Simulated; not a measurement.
# GaSe and InSe side by side

GaSe and InSe in single layers of one structure, both from a PBE calculation by the program. They differ in one element alone, Ga and In, which stand in one column of the periodic table. Each panel has its zero at its own valence-band top.

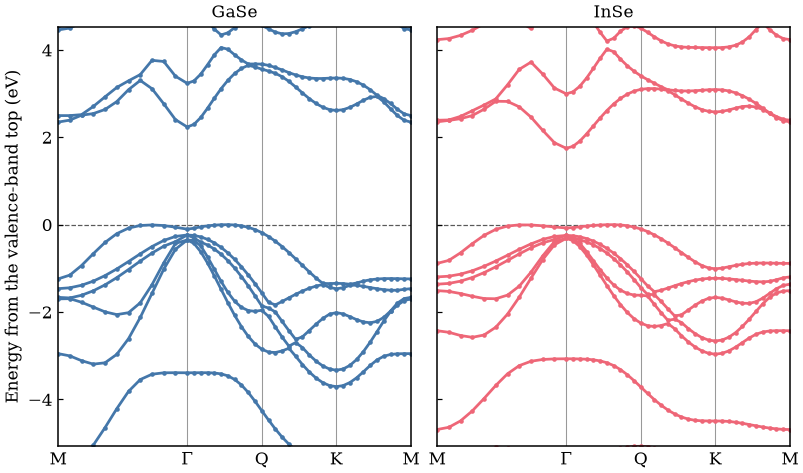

| compound | a (Å) | gap on the path (eV) | kind | valence top | conduction bottom |
| --- | --- | --- | --- | --- | --- |
| GaSe | 3.74 | 2.24 | indirect | between Q and Γ (about 45 % of the way from Q) | Γ |
| InSe | 4.00 | 1.75 | indirect | between Q and Γ (about 36 % of the way from Q) | Γ |

From GaSe to InSe the gap falls, from 2.24 to 1.75 eV. Both gaps are indirect on this path. Spin–orbit coupling is left out, which matters most for the heaviest of them.

What the underlying runs cost (SCF and bands, PBE, 4 atoms, k-mesh 12×12×1, cutoff 420 eV), on shared hosts:

| formula | hardware | wall time |
| --- | --- | --- |
| GaSe | 4 threads of Intel Xeon at 2.50GHz (Skylake/Cascade Lake) | 24 s |
| InSe | 4 threads of AMD EPYC (Zen 3) | 24 s |
